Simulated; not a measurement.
# Formation energy of I_S in SrAl₂S₄

I on an S site (I_S) in SrAl₂S₄ (Cccm), in a supercell of 56 atoms. The total energies were computed with PBEsol. Formation energies are given with chemical potentials of the pure elements. For S that is the S-rich limit. Other conditions shift all charge states alike, by an amount that depends on the compounds of I too. The solid line is the lowest formation energy, dotted lines continue each charge state, and the slope is the charge.

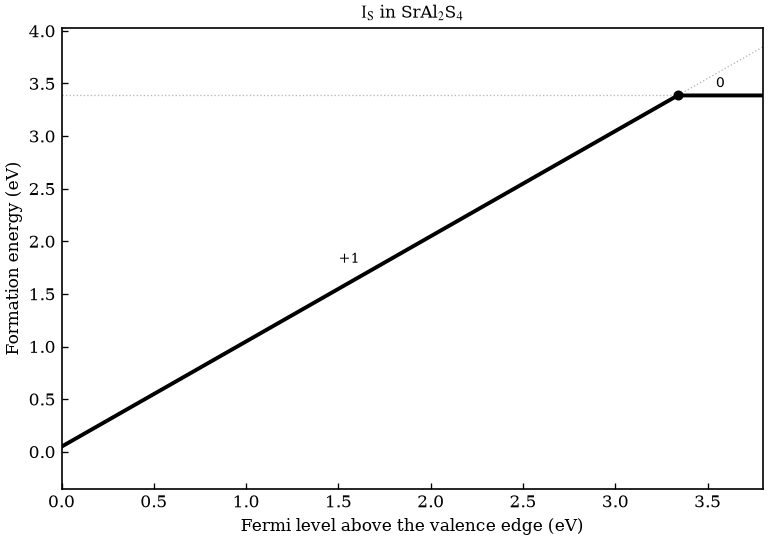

## Read from the plot

1. Which charge state is the lowest with the Fermi level 1.5 eV above the valence edge, and what does the defect cost there?
2. Where is the level ε(+1/0)?
3. Does it act as a donor or an acceptor when the Fermi level is in the middle of the gap?

## Answers

1. +1, at 1.55 eV.
2. 3.34 eV above the valence edge, which is 0.46 eV below the conduction edge.
3. As a donor: it is positively charged.

Charge states from +1 to 0 were run. Charged states carry corrections for the periodic images and the potential's zero, of up to 0.39 eV. PBEsol gives a gap of 3.80 eV, probably less than the measured one, and it can misplace deep levels by an eV or more. The chemical potential of I is that of the pure element; where a compound with the host's elements holds it more firmly, the true limit is lower, which raises all these energies alike and leaves the levels alone. The host's structure is taken as given; whether SrAl₂S₄ has it at room conditions isn't tested.

Wall times in the study that this comes from, which may hold more runs than are used here, all on 4 threads of Arm Neoverse V1, shared host:

| run | level | formula | atoms | charge | k-mesh | cutoff | runs | wall time |
| --- | --- | --- | --- | --- | --- | --- | --- | --- |
| relaxation of atoms | PBEsol, spin-polarised | Sr8Al16S31I | 56 | 0 | 1×1×1 | 420 eV | 1 | 5.1 min |
| relaxation of atoms | PBEsol | Sr8Al16S31I | 56 | +1 | 1×1×1 | 420 eV | 1 | 78 s |
| relaxation of atoms | PBEsol | SrAl2S4 | 28 | 0 | 1×1×2 | 420 eV | 1 | 8.7 s |
| SCF and bands | PBEsol | SrAl2S4 | 14 | 0 | 6×6×3 | 420 eV | 2 | 2 min each |
| SCF and fields at the nuclei, from a saved state | PBEsol, spin-polarised | Sr8Al16S31I | 56 | 0 | 2×2×2 | 420 eV | 1 | 3.3 min |
| SCF, from a saved state | PBEsol | Sr8Al16S31I | 56 | +1 | 2×2×2 | 420 eV | 1 | 1.7 min |
| SCF, from a saved state | PBEsol, spin-polarised | Sr8Al16S31I | 56 | 0 | 2×2×2 | 420 eV | 1 | 3.8 min |
| SCF | PBEsol | SrAl2S4 | 28 | 0 | 2×2×4 | 420 eV | 1 | 22 s |
| place-levels (post-processing) | PBEsol | Sr8Al16S31I | 56 | 0 | – | – | 1 | 0.24 s |

Each time is that of one step. Some steps read the files of earlier runs, which need not all be listed here.
